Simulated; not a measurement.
## CaO (Fm-3m): V_Ca-I_O, q = +1

How does the lattice of CaO (Fm-3m) respond to V_Ca-I_O at charge +1, and which states lie at the filling edge? The model is a cell of 54 host atoms with 1 site emptied and I put on another atom's site.

Main program and level: unnamed code; plane-wave PAW DFT, r2SCAN; relaxation and single points of a defect supercell at fixed charge in a uniform background.

**1. The structure**

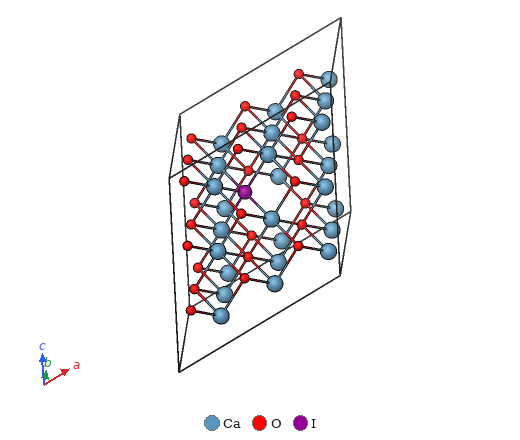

The starting structure, seen slightly off an axis (calcium blue, oxygen red, iodine purple).

The cell holds 53 atoms: 26 Ca, 26 O and 1 I. Its edges and angles: a = 10.173 Å, b = 10.173 Å, c = 10.173 Å, α = 60.0°, β = 60.0°, γ = 60.0°. It derives from CaO (space group Fm-3m). Nearest the centre at fractional (0.583, 0.583, 0.417): I28 at 1.20 Å, O32 at 2.68 Å, O44 at 2.68 Å, O34 at 2.68 Å, Ca35 at 2.68 Å, O46 at 2.68 Å, Ca47 at 2.68 Å, Ca45 at 2.68 Å. The cell carries charge +1.

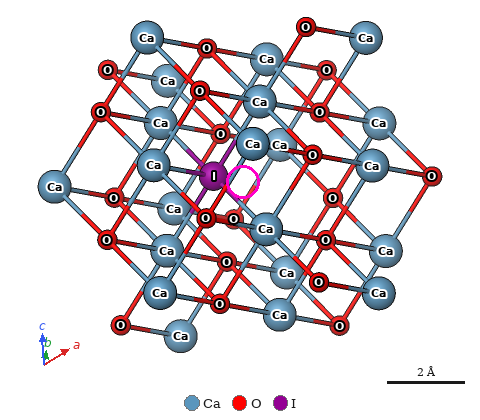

The atoms within 5 Å of the centre. A ring marks the centre wherever it is empty.

As a file:

```xyz
53
Lattice="0.0000 7.1931 7.1931 7.1931 0.0000 7.1931 7.1931 7.1931 0.0000" Properties=species:S:1:pos:R:3 pbc="T T T"
Ca    0.0000    0.0000    0.0000
O     2.3977    2.3977    2.3977
Ca    2.3977    2.3977    0.0000
O     4.7954    4.7954    2.3977
Ca    4.7954    4.7954    0.0000
O     7.1931    7.1931    2.3977
Ca    2.3977    0.0000    2.3977
O     4.7954    2.3977    4.7954
Ca    4.7954    2.3977    2.3977
O     7.1931    4.7954    4.7954
Ca    7.1931    4.7954    2.3977
O     9.5908    7.1931    4.7954
Ca    4.7954    0.0000    4.7954
O     7.1931    2.3977    7.1931
Ca    7.1931    2.3977    4.7954
O     9.5908    4.7954    7.1931
Ca    9.5908    4.7954    4.7954
O    11.9885    7.1931    7.1931
Ca    0.0000    2.3977    2.3977
O     2.3977    4.7954    4.7954
Ca    2.3977    4.7954    2.3977
O     4.7954    7.1931    4.7954
Ca    4.7954    7.1931    2.3977
O     7.1931    9.5908    4.7954
Ca    2.3977    2.3977    4.7954
O     4.7954    4.7954    7.1931
Ca    4.7954    4.7954    4.7954
I     7.1931    7.1931    7.1931
Ca    7.1931    7.1931    4.7954
O     9.5908    9.5908    7.1931
Ca    4.7954    2.3977    7.1931
O     7.1931    4.7954    9.5908
Ca    7.1931    4.7954    7.1931
O     9.5908    7.1931    9.5908
Ca    9.5908    7.1931    7.1931
O    11.9885    9.5908    9.5908
Ca    0.0000    4.7954    4.7954
O     2.3977    7.1931    7.1931
Ca    2.3977    7.1931    4.7954
O     4.7954    9.5908    7.1931
Ca    4.7954    9.5908    4.7954
O     7.1931   11.9885    7.1931
Ca    2.3977    4.7954    7.1931
O     4.7954    7.1931    9.5908
Ca    4.7954    7.1931    7.1931
O     7.1931    9.5908    9.5908
Ca    7.1931    9.5908    7.1931
O     9.5908   11.9885    9.5908
Ca    4.7954    4.7954    9.5908
O     7.1931    7.1931   11.9885
O     9.5908    9.5908   11.9885
Ca    9.5908    9.5908    9.5908
O    11.9885   11.9885   11.9885
```

The host's dielectric constants go in as inputs: 3.85 for the electrons alone, 16.67 with the ions, computed on the host (DFPT, PBEsol, on the r2SCAN cell), and a cell off the functional's own equilibrium shifts the ionic part.

The cell's shortest repeat is 10.2 Å.

The run is spin-polarised, with the moment locked to 2 μB.

**2. Relaxing the atoms, r2SCAN**

Random displacements of about 0.05 Å break the site symmetry at the start, so that the relaxation can reach a distorted minimum if there is one. Forces are taken at one point at (¼, ¼, ¼). The cell holds 1 electron fewer than the neutral one, with a uniform background that keeps it neutral on the whole. The moment is locked at 2 μB to get this spin state; other moments, where tried, are runs of their own.

qp1_M2.relax/input.yaml reads:

```yaml
crystal:
  lattice:
    - [0.0, 2.39769239, 2.39769239]
    - [2.39769239, 0.0, 2.39769239]
    - [2.39769239, 2.39769239, 0.0]
  atoms:
    - { symbol: Ca, position: [0.0, 0.0, 0.0] }
    - { symbol: O, position: [0.5, 0.5, 0.5] }
  supercell: [3, 3, 3]
  defects: [{ vacancy: 50 }, { substitution: { at: 27, symbol: I } }]
total_charge: 1
basis:
  ecutwfc: 500
  xc_grid: 2
hamiltonian:
  xc: r2scan
  pseudopotentials: { kind: paw, paw: { folder: soft_1 } }
kpoints:
  mp_grid: { grid: [1, 1, 1], shift: [0.25, 0.25, 0.25] }
magnetization:
  spin_polarized: true
  initial_magnetization: 2
  spin_locking: { lock_magnetization: hard }
scf:
  occupations: { method: fixed }
  max_iter: 80
output:
  forces: true
  charged_corrections:
    epsilon: 3.85
    static_epsilon: 16.67
    defect_position: [0.583333, 0.583333, 0.416667]
relax:
  f_tol: 0.02
  max_steps: 80
  random_displacement: { amplitude: 0.05, seed: 7000 }
checkpoint:
  write: "../qp1_M2.relax.run"
  compress: false
  write_wavefunctions: true
  write_every: 100000
```

Command:

```
dft run input.yaml --threads 4 --pin off --max-ram 15073MiB --backend cpu --events-out ev --progress --plain --runs-dir out
```

Numbers of over 12 decimals in the logs are rounded to 6 here.

Log:

```text
[... repeated set-up lines and file paths are left out, and long positions are rounded to six places ...]
Warning: This run holds its total moment fixed (magnetization.spin_locking.lock_magnetization: hard) and mixes its density by anderson or broyden (scf.mixing.algorithm, typed or taken by auto). [...]
Engine: dft, aarch64-unknown-linux-gnu
Pseudopotentials: kind: paw
Pseudopotential: Ca, paw, valence charge 10, recommended cutoff 500 eV (meta_gga), soft_1/Ca.paw
Pseudopotential: O, paw, valence charge 6, recommended cutoff 500 eV (meta_gga), soft_1/O.paw
Pseudopotential: I, paw, valence charge 17, recommended cutoff 500 eV (meta_gga), soft_1/I.paw
Functional definition: r2SCAN
  parameter k0 = 0.174
  parameter k1 = 0.065
  parameter a1 = 4.9479
  exchange = r2scan_x(k0 = k0, k1 = k1, a1 = a1)
  correlation = r2scan_c
Crystal: 53 atoms, lattice volume = 744.345 Å³
Basis set: ecut = 500 eV, 18883 PW (Γ), exchange–correlation on 150×150×150 points (8 copies of the dense FFT grid, shifted against one another)
Bands: 270, of which v1, the nominal top of the filled ones, is band 216 counted from 1 (215 counted from 0)
Symmetry: 1 space group operations
k-points: 1
Non-local potential: Ca, projectors of the file, l = 0: 3, l = 1: 2, l = 2: 2
Non-local potential: O, projectors of the file, l = 0: 2, l = 1: 2, l = 2: 1
Non-local potential: I, projectors of the file, l = 0: 2, l = 1: 2, l = 2: 2, l = 3: 1
PAW form: soft (Blöchl's): semilocal exchange-correlation on the pseudo side does not see the compensation charge
PAW frozen core: Ca, regenerated for the run's functional (the file was generated under x = pbe(κ = 0.804, μ = 0.219515), c = pbe(β = 0.066725))
PAW frozen core: O, regenerated for the run's functional (the file was generated under x = pbe(κ = 0.804, μ = 0.219515), c = pbe(β = 0.066725))
PAW frozen core: I, regenerated for the run's functional (the file was generated under x = pbe(κ = 0.804, μ = 0.219515), c = pbe(β = 0.066725))
PAW one-centre angular grid: Ca, 302 points (default); XC on 160 Gauss nodes
PAW one-centre angular grid: O, 302 points (default); XC on 160 Gauss nodes
PAW one-centre angular grid: I, 590 points (default); XC on 160 Gauss nodes
Initial density: superposition of atomic densities (chi_scale 0.1, normalization cell, long waves kept (reshape's long-wave potential 0.10 eV rms))
Starting moments: Σ|m| = 2 μB on 53 of 53 sites
Initial wavefunctions: pseudopotential atomic-orbital guess
Functional: x = r2scan, c = r2scan; τ floored in thin density (d = 2e-4 eV/Å³)
SCF iter   1: F=—  HF=-69779.829718 eV  |F-HF|=—  |Δ(HF+E_count)|=         —  Δρ=5.19e-2 (↑4.28e-2 ↓5.19e-2)  dr2=7.40e1  dr2_τ=4.56e-1  dr2_m=7.44e-1  M=2.000 μB ∫|m|=2.149 μB  β_m=1.20  ethr=3.10e-3  ⟨swp⟩=13.0  Hψ=2918  notcnv=0  defer=100
preconditioner: auto → Resta (q_TF=auto, 2.492 Å⁻¹)  ε∞=3.1  [insulator: Δε(μ)=0.172 eV  Ē_g=18.054 eV  n_scr=180 (ndim 8)  ℏωp=26.2 eV  f_vac=0.001  ε∞_Penn≈3.1]
spin=Collinear: Resta preconditioning applied to the charge; magnetization (m = ρ↑ − ρ↓) channel mixes plain (no charge-response kernel on spin).
SCF iter   2: F=—  HF=-69770.148927 eV  |F-HF|=—  |Δ(HF+E_count)|=    9.68e0  Δρ=2.17e-2 (↑2.06e-2 ↓2.17e-2)  dr2=1.68e1  dr2_τ=2.55e-1  dr2_m=1.23e-1  M=2.000 μB ∫|m|=2.292 μB  β_m=1.20  ethr=3.10e-3  ⟨swp⟩=5.5  Hψ=1261  notcnv=0  defer=103  κ⁻¹=1.0e0(r=1)
SCF iter   3: F=—  HF=-69768.634964 eV  |F-HF|=—  |Δ(HF+E_count)|=    1.51e0  Δρ=1.78e-2 (↑1.30e-2 ↓1.78e-2)  dr2=8.39e0  dr2_τ=7.50e-2  dr2_m=2.18e-1  M=2.000 μB ∫|m|=2.363 μB  β_m=1.20  ethr=3.10e-3  ⟨swp⟩=4.0  Hψ=759  notcnv=0  defer=103  κ⁻¹=7.1e-2(r=2)
SCF iter   4: F=—  HF=-69768.788746 eV  |F-HF|=—  |Δ(HF+E_count)|=   1.54e-1  Δρ=1.89e-2 (↑9.49e-3 ↓1.89e-2)  dr2=4.76e0  dr2_τ=1.16e-1  dr2_m=6.47e-1  M=2.000 μB ∫|m|=2.368 μB  β_m=1.20  ethr=1.94e-3  ⟨swp⟩=3.5  Hψ=651  notcnv=0  defer=103  κ⁻¹=7.0e-2(r=3)
SCF iter   5: F=—  HF=-69769.305771 eV  |F-HF|=—  |Δ(HF+E_count)|=   5.17e-1  Δρ=2.12e-2 (↑6.25e-3 ↓2.12e-2)  dr2=5.78e0  dr2_τ=9.42e-2  dr2_m=7.03e-1  M=2.000 μB ∫|m|=2.437 μB  β_m=1.20  ethr=1.10e-3  ⟨swp⟩=3.0  Hψ=779  notcnv=0  defer=103  κ⁻¹=2.5e-2(r=4)
SCF iter   6: F=—  HF=-69769.321377 eV  |F-HF|=—  |Δ(HF+E_count)|=   1.56e-2  Δρ=8.06e-3 (↑4.00e-3 ↓8.06e-3)  dr2=9.86e-1  dr2_τ=1.47e-2  dr2_m=8.39e-2  M=2.000 μB ∫|m|=2.345 μB  β_m=1.20  ethr=1.10e-3  ⟨swp⟩=2.5  Hψ=637  notcnv=0  defer=104  κ⁻¹=6.7e-3(r=5)
SCF iter   7: F=—  HF=-69769.436258 eV  |F-HF|=—  |Δ(HF+E_count)|=   1.15e-1  Δρ=1.19e-2 (↑2.83e-3 ↓1.19e-2)  dr2=1.62e0  dr2_τ=2.93e-2  dr2_m=2.37e-1  M=2.000 μB ∫|m|=2.384 μB  β_m=1.20  ethr=2.28e-4  ⟨swp⟩=3.5  Hψ=783  notcnv=0  defer=104  κ⁻¹=5.2e-3(r=6)
SCF iter   8: F=—  HF=-69769.421724 eV  |F-HF|=—  |Δ(HF+E_count)|=   1.45e-2  Δρ=6.70e-3 (↑2.27e-3 ↓6.70e-3)  dr2=5.77e-1  dr2_τ=9.30e-3  dr2_m=6.63e-2  M=2.000 μB ∫|m|=2.357 μB  β_m=1.20  ethr=2.28e-4  ⟨swp⟩=2.0  Hψ=554  notcnv=0  defer=104  κ⁻¹=6.1e-4(r=7)
SCF iter   9: F=—  HF=-69769.419780 eV  |F-HF|=—  |Δ(HF+E_count)|=   1.94e-3  Δρ=3.26e-3 (↑1.58e-3 ↓3.26e-3)  dr2=1.30e-1  dr2_τ=2.64e-3  dr2_m=1.49e-2  M=2.000 μB ∫|m|=2.357 μB  β_m=1.20  ethr=1.33e-4  ⟨swp⟩=3.0  Hψ=617  notcnv=0  defer=104  κ⁻¹=4.9e-4(r=8)
SCF iter  10: F=—  HF=-69769.432736 eV  |F-HF|=—  |Δ(HF+E_count)|=   1.30e-2  Δρ=2.20e-3 (↑6.40e-4 ↓2.20e-3)  dr2=5.42e-2  dr2_τ=9.55e-4  dr2_m=7.40e-3  M=2.000 μB ∫|m|=2.360 μB  β_m=1.20  ethr=3.01e-5  ⟨swp⟩=4.0  Hψ=642  notcnv=0  defer=104  κ⁻¹=6.7e-4(r=8)
SCF iter  11: F=—  HF=-69769.432422 eV  |F-HF|=—  |Δ(HF+E_count)|=   3.13e-4  Δρ=1.97e-3 (↑5.96e-4 ↓1.97e-3)  dr2=4.64e-2  dr2_τ=7.55e-4  dr2_m=5.83e-3  M=2.000 μB ∫|m|=2.357 μB  β_m=1.20  ethr=1.25e-5  ⟨swp⟩=2.5  Hψ=560  notcnv=0  defer=104  κ⁻¹=3.2e-4(r=8)
SCF iter  12: F=—  HF=-69769.434042 eV  |F-HF|=—  |Δ(HF+E_count)|=   1.62e-3  Δρ=1.32e-3 (↑3.22e-4 ↓1.32e-3)  dr2=1.82e-2  dr2_τ=3.86e-4  dr2_m=2.97e-3  M=2.000 μB ∫|m|=2.359 μB  β_m=1.20  ethr=1.08e-5  ⟨swp⟩=2.0  Hψ=670  notcnv=0  defer=104  κ⁻¹=2.0e-4(r=8)
SCF iter  13: F=—  HF=-69769.433988 eV  |F-HF|=—  |Δ(HF+E_count)|=   5.38e-5  Δρ=5.78e-4 (↑2.21e-4 ↓5.78e-4)  dr2=3.96e-3  dr2_τ=7.47e-5  dr2_m=4.73e-4  M=2.000 μB ∫|m|=2.358 μB  β_m=1.20  ethr=4.22e-6  ⟨swp⟩=2.0  Hψ=502  notcnv=0  defer=104  κ⁻¹=7.6e-5(r=8)
SCF iter  14: F=—  HF=-69769.435858 eV  |F-HF|=—  |Δ(HF+E_count)|=   1.87e-3  Δρ=3.57e-4 (↑1.47e-4 ↓3.57e-4)  dr2=1.58e-3  dr2_τ=2.96e-5  dr2_m=1.65e-4  M=2.000 μB ∫|m|=2.359 μB  β_m=1.20  ethr=9.18e-7  ⟨swp⟩=2.5  Hψ=639  notcnv=0  defer=103  κ⁻¹=3.1e-5(r=8)
[...]
SCF iter   2: F=—  HF=-69778.353782 eV  |F-HF|=—  |Δ(HF+E_count)|=   9.15e-4  Δρ=9.21e-5 (↑9.21e-5 ↓8.15e-5)  dr2=3.17e-4  dr2_τ=4.54e-6  dr2_m=5.09e-6  M=2.000 μB ∫|m|=2.285 μB  β_m=1.20  ethr=3.19e-7  ⟨swp⟩=2.0  Hψ=1015  notcnv=0  defer=104  κ⁻¹=1.0e0(r=1)
SCF iter   3: F=—  HF=-69778.353763 eV  |F-HF|=—  |Δ(HF+E_count)|=   1.85e-5  Δρ=7.01e-5 (↑5.43e-5 ↓7.01e-5)  dr2=9.81e-5  dr2_τ=1.66e-6  dr2_m=2.92e-6  M=2.000 μB ∫|m|=2.286 μB  β_m=1.20  ethr=7.33e-8  ⟨swp⟩=2.0  Hψ=880  notcnv=0  defer=104  κ⁻¹=6.7e-2(r=2)
SCF iter   4: F=—  HF=-69778.355193 eV  |F-HF|=—  |Δ(HF+E_count)|=   1.43e-3  Δρ=3.09e-5 (↑3.09e-5 ↓2.93e-5)  dr2=2.60e-5  dr2_τ=4.71e-7  dr2_m=1.48e-7  M=2.000 μB ∫|m|=2.286 μB  β_m=1.20  ethr=2.27e-8  ⟨swp⟩=2.0  Hψ=926  notcnv=0  defer=104  κ⁻¹=1.9e-2(r=3)
SCF iter   5: F=—  HF=-69778.355191 eV  |F-HF|=—  |Δ(HF+E_count)|=   1.54e-6  Δρ=1.88e-5 (↑1.61e-5 ↓1.88e-5)  dr2=6.41e-6  dr2_τ=1.40e-7  dr2_m=2.82e-7  M=2.000 μB ∫|m|=2.286 μB  β_m=1.20  ethr=6.01e-9  ⟨swp⟩=2.5  Hψ=881  notcnv=0  defer=104  κ⁻¹=1.3e-3(r=4)
SCF iter   6: F=—  HF=-69778.355192 eV  |F-HF|=—  |Δ(HF+E_count)|=   3.73e-7  Δρ=9.92e-6 (↑7.79e-6 ↓9.92e-6)  dr2=1.49e-6  dr2_τ=2.70e-8  dr2_m=4.76e-8  M=2.000 μB ∫|m|=2.286 μB  β_m=1.20  ethr=1.48e-9  ⟨swp⟩=2.0  Hψ=879  notcnv=0  defer=104  κ⁻¹=2.2e-4(r=5)
SCF iter   7: F=—  HF=-69778.355192 eV  |F-HF|=—  |Δ(HF+E_count)|=   2.24e-7  Δρ=3.49e-6 (↑2.50e-6 ↓3.49e-6)  dr2=2.05e-7  dr2_τ=4.01e-9  dr2_m=1.10e-8  M=2.000 μB ∫|m|=2.286 μB  β_m=1.20  ethr=3.44e-10  ⟨swp⟩=2.0  Hψ=880  notcnv=0  defer=104  κ⁻¹=7.1e-5(r=6)
SCF iter   8: F=-69778.355192 eV  HF=-69778.355192 eV  |F-HF|=1.70e-8  |Δ(HF+E_count)|=   3.22e-8  Δρ=1.48e-6 (↑1.39e-6 ↓1.48e-6)  dr2=3.13e-8  dr2_τ=7.54e-10  dr2_m=2.30e-10  M=2.000 μB ∫|m|=2.286 μB  ethr=2.31e-11  ⟨swp⟩=4.0  Hψ=1570  notcnv=0
SCF 13 converged in 8 iterations: F = -69778.355192 eV  dr2 = 3.13e-8
relax step  13: F+E_penalty+E_count = -69778.35519210 eV  Δ(F+E_penalty+E_count) = -2.467e-4 eV  max|allowed force component| = 7.692e-3 eV/Å  Δτ_max = 0.0058 Å  (8 SCF iters, accepted)
NSCF: frozen V_eff on 1 k-points
the band table was solved once a step of the walk had ended and its energy, with any forces and stress, was formed, with the checks that follow a solve (2460 applications of the Hamiltonian). They found nothing against the state; [...]
iter 1 solved again at ethr=7.27e-12 eV; its pass at ethr=3.10e-3 eV (dr2=3.14e-8 eV) is discarded
SCF iter   1: F=—  HF=-69778.355192 eV  |F-HF|=—  |Δ(HF+E_count)|=         —  Δρ=1.48e-6 (↑1.39e-6 ↓1.48e-6)  dr2=3.13e-8  dr2_τ=7.54e-10  dr2_m=2.30e-10  M=2.000 μB ∫|m|=2.286 μB  β_m=1.20  ethr=7.27e-12  ⟨swp⟩=1.0  Hψ=1502  notcnv=0
SCF iter   2: F=-69778.355192 eV  HF=-69778.355192 eV  |F-HF|=1.11e-8  |Δ(HF+E_count)|=   1.00e-8  Δρ=1.07e-6 (↑1.07e-6 ↓1.07e-6)  dr2=1.81e-8  dr2_τ=4.14e-10  dr2_m=1.74e-11  M=2.000 μB ∫|m|=2.286 μB  ethr=7.25e-12  ⟨swp⟩=3.0  Hψ=1142  notcnv=0
SCF 14 converged in 2 iterations: F = -69778.355192 eV  dr2 = 1.81e-8
NSCF: frozen V_eff on 1 k-points
the band table was solved once a step of the walk had ended and its energy, with any forces and stress, was formed, with the checks that follow a solve (1803 applications of the Hamiltonian). They found nothing against the state; [...]
SCF converged after 2 iterations
Stability not checked: this state was not tested for a lower state beside it, because the mixer in use, unlike msr1, does not test its closes by its own steps (another_mixer; see scf.mixing.algorithm and scf.lower_state_search)
Magnetization: 2.0000 μB (217.0000 up, 215.0000 down)
Absolute magnetization: 2.2847 μB (∫|ρ↑−ρ↓|, with the PAW one-centre terms)
Spin contamination: 0.0131 ħ² per cell (⟨S²⟩ above its minimum at these occupations)
Per-site moments (μB) at R_I (Å): [(8.690868543919264e-5, 0.921735), (6.895917998118878e-6, 0.987451), (-2.7853854067680526e-5, 0.987382), [... 50 left out ...]
Free energy (F): -69778.355192 eV
Harris-Foulkes:  -69778.355192 eV  (|F-HF|=1.11e-8)
Internal energy: -69778.355192 eV  (E = F + TS)
E sigma→0 (E₀):  -69778.355192 eV
Fermi energy:    8.049966 (↑ 8.049966, ↓ 7.818888) eV
--- Per-component energies (eV) ---
  E_band       = -3243.475752
  E_kinetic    = 11250.471542
  E_local      = -25066.817696  (includes V_loc(G=0)·N_el)
  E_nonlocal   = 3786.227689
  E_hartree    = 8578.556252
  E_xc         = -5299.861594
  E_vxc        = -7521.394197  (∫ρ·V_xc dr)
  E_paw        = -31731.398097  (= ΣΔE_a)
  E_vpaw       = -3310.382455  (= ΣTr[D̂ρ^β])
  E_aug_tail   = 0.006265  (compensation charges beyond the density's cutoff)
  E_vtau       = 461.300192  (kinetic-family band-sum trace: ∫τ·v_τ [+ j·A + Jᵃ·Aᵃ] dr)
  E_ewald      = -31289.044870
  E_core_change = -6.494683  (= ΣΔE_core)
  E_smearing   = -0.000000  (= −TS)
  E_closure    = -0.000000  (closes the sum)
  E_deformation_potential = 19.222270  (in the stress; not in F)
  Σ components = -69778.355192   (vs F -69778.355192, Δ=0.00e0)
--- Forces (eV/Å), atoms counted from 1 ---
  atom   1  Ca    -0.00035371    -0.00055977     0.00721450
  atom   2  O      0.00347065     0.00278825     0.00096064
  [... 25 atoms left out ...]
  atom  28  I     -0.00365090    -0.00622547     0.00475699
  [... 3 atoms left out ...]
  atom  32  O      0.00220555     0.00606663     0.00052931
  atom  33  Ca     0.00234292    -0.00445533     0.00252397
  atom  34  O      0.00011600     0.00239713     0.00037657
  atom  35  Ca     0.00203206     0.00058238     0.00130964
  [... 8 atoms left out ...]
  atom  44  O      0.00372071     0.00177255     0.00031484
  atom  45  Ca    -0.00378162     0.00405781     0.00163663
  atom  46  O      0.00083892     0.00169005     0.00085572
  atom  47  Ca    -0.00066151     0.00114502     0.00027609
  [... 1 atom left out ...]
  atom  49  Ca    -0.00044555    -0.00196736     0.00449668
  [... 4 atoms left out ...]
  max |Σ_I F_I| component: 6.02e-2 eV/Å
--- Charged-cell corrections in eV (Makov–Payne, q = +1.000 e, ε = 16.670) ---
  F (periodic)     = -69778.355192  (uncorrected; the corrections below are reported, never added to it)
  E_corr1          = +0.137647  (monopole, q²α_M/2εL)
  F Makov-Payne    = -69778.217545  (F + E_corr1; no measured alignment; for a localised charge, not one spread in a band: unchecked)
  no potential alignment in this run, which stands beside a crystal: run the host's input off dft write-host-input, and read the two finished runs by dft place-levels (neither reads a slab, a wire or a sheet, whose cell leaves a vacuum)
--- Band table (eV) ---
  k-point 0 ↑: bands = ["-38.1634", "-38.1395", "-38.0281", "-38.0262", [... 262 left out ...] "15.9166", "15.9678", "15.9987", "16.0542"]
  k-point 0 ↓: bands = ["-37.9978", "-37.9971", "-37.9292", "-37.9273", [... 262 left out ...] "15.9390", "15.9840", "16.0144", "16.0711"]
--- Relaxed structure (13 steps of the walk, 13 accepted, 0 SCFs on fresh bases) ---
  F+E_penalty+E_count = -69778.35519210 eV   max|allowed force component| = 7.692e-3 eV/Å
  atoms:
    - { symbol: Ca, position: [-0.001001, -0.001111, 0.000969] }
    - { symbol: O, position: [0.164250, 0.164147, 0.168813] }
    [... 25 atoms left out ...]
    - { symbol: I, position: [0.623718, 0.623569, 0.375947] }
    [... 3 atoms left out ...]
    - { symbol: O, position: [0.482931, 0.843938, 0.155979] }
    - { symbol: Ca, position: [0.317177, 0.676092, 0.323667] }
    - { symbol: O, position: [0.482711, 0.843987, 0.517122] }
    - { symbol: Ca, position: [0.317274, 0.676232, 0.682725] }
    [... 8 atoms left out ...]
    - { symbol: O, position: [0.844035, 0.482843, 0.156005] }
    - { symbol: Ca, position: [0.676164, 0.317072, 0.323676] }
    - { symbol: O, position: [0.844068, 0.482628, 0.517118] }
    - { symbol: Ca, position: [0.676321, 0.317161, 0.682740] }
    [... 1 atom left out ...]
    - { symbol: Ca, position: [0.664218, 0.664108, 0.001580] }
    [... 4 atoms left out ...]
```

Elapsed: 10 min, on 4 threads of Arm Neoverse V1, shared host; peak memory 3.1 GiB.

[end of part 1 of 2]

[Logs are printed without paths, hosts, clocks, repeated set-up lines and the standing remarks that a program may print on its own settings, such as how far it seeks lower states.]

[Hosts, paths, dates, database ids (printed as entryN), source tags and the programs' standing remarks are cut or masked in the printed files.]

[A defect's name tells the site on which it was built; relaxed atoms can leave that site.]

[For some hosts the program warned that the k-mesh of the response run may be too coarse for force constants and the static dielectric constant; such warnings are not shown here.]
